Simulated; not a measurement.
## Single-point calculation, with input and output: Ti2O2 (charge +1)

The run: single-point calculation of Ti2O2, charge +1, multiplicity 2. Method and program: UKS CAM-B3LYP-D4/def2-TZVP.

The geometry comes from this level: r2SCAN-D4/def2-SVP.

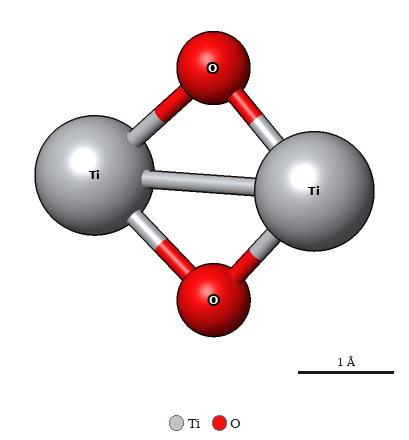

**Figure 1.** The structure as given in the input (ball-and-stick view, seen at a tilt). Sticks mark near contacts. Bond lengths as drawn: O–Ti 1.74 to 1.90 Å and Ti–Ti 2.68 Å.

**Input file**
```yaml
crystal:
  periodic: [false, false, false]
  atoms:
    - {symbol: Ti, position_ang: [0.995734, 0.240209, 0.944971]}
    - {symbol: Ti, position_ang: [-0.915231, -0.219842, -0.870460]}
    - {symbol: O, position_ang: [0.661448, -0.879209, -0.555415]}
    - {symbol: O, position_ang: [-0.741951, 0.858832, 0.480905]}
basis:
  gaussian: {orbitals: def2-TZVP, initial_orbitals: start.molden}
total_charge: 1
magnetization: {spin_polarized: true, initial_magnetization: 1}
hamiltonian: {xc: {name: CAM-B3LYP}, dispersion: d4}
scf: {omitted_lower_state_checks: [starts]}
output: {orbitals: {seedname: orbitals}}
```

Run on 4 threads of Arm Neoverse N1, 23 GiB of memory available, shared host.

Launch command:
```bash
dft run in.yaml --threads 4 --pin off --events-out ev --progress --plain --max-ram 3916MiB
```

**Output**
```
Functional definition: CAM-B3LYP
  name "CAM-B3LYP"
  cite "Yanai, Tew & Handy, Chem. Phys. Lett. 393, 51 (2004) doi:10.1016/j.cplett.2004.06.011"
  cite "Iikura, Tsuneda, Yanai & Hirao, J. Chem. Phys. 115, 3540 (2001) doi:10.1063/1.1383587"
  cite "Becke, Phys. Rev. A 38, 3098 (1988) doi:10.1103/PhysRevA.38.3098"
  cite "Lee, Yang & Parr, Phys. Rev. B 37, 785 (1988) doi:10.1103/PhysRevB.37.785"
  cite "Vosko, Wilk & Nusair, Can. J. Phys. 58, 1200 (1980) doi:10.1139/p80-159"
  parameter alpha = 0.19
  parameter beta = 0.46
  parameter omega = 0.33/bohr
  parameter ac = 0.81
  # Exact exchange under (alpha + beta erf(omega r))/r, Becke's under what is left of 1/r.
  exchange = (1 - alpha - beta)*b88_x + beta*b88_x_sr(omega) + alpha*exact_x + beta*exact_x_lr(omega)
  correlation = (1 - ac)*vwn5_c + ac*lyp_c
these checks for a lower state are left out or cut short: starts
1228 factors; their error is unknown
262 factors; integrals over basis functions are off by at most 9.8e-6 eV
mean field evaluation 1: about -50322.2627 eV, gradient 4.5e0 eV
mean field evaluation 2: about -50322.3223 eV, gradient 9.2e-2 eV
mean field evaluation 4: about -50322.5172 eV, gradient 2.5e-3 eV
mean field evaluation 8: about -50322.5172 eV, gradient 3.9e-5 eV
mean field -50322.51715539 eV, -1849.3183956332 hartree, gradient 6.7e-6 eV, S^2 1.709253; 0 other end points of the search recorded, 0 dependent functions left out
reference -50322.51727156 eV, -1849.3183999024 hartree; 30, 29 occupied and 122, 123 virtual orbitals, 1228 factors
Total energy: -50322.61593056 eV, -1849.3220255538 hartree
Checks for a lower state left out: starts
```

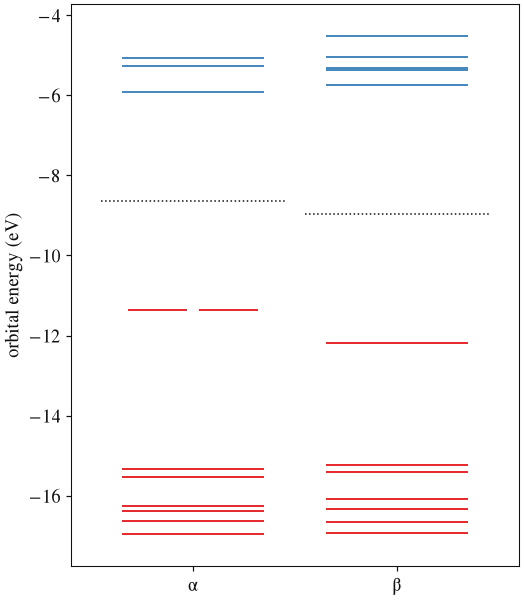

**Figure 2.** Orbital energies near the frontier for α and β spins; the dotted line parts filled from empty levels, and levels within 0.02 eV of each other stand side by side. α: highest filled −11.36 eV, lowest empty −5.92 eV, 5.44 eV apart; β: highest filled −12.18 eV, lowest empty −5.73 eV, 6.45 eV apart.

**Results in brief**

```tsv
quantity	value
outcome	converged
total energy	−50322.6159 eV
mean-field energy	−50322.5173 eV
dispersion energy	−0.0987 eV
⟨S²⟩	1.709
SCF solution under orbital rotations	stable
HOMO (either spin)	−11.36 eV
LUMO (either spin)	−5.92 eV
wall time	25 s (CPU time 94 s)
peak memory	0.81 GiB
```

**Remarks**

⟨S²⟩ is 1.71 against 0.75 for a pure state: the solution is spin-contaminated.
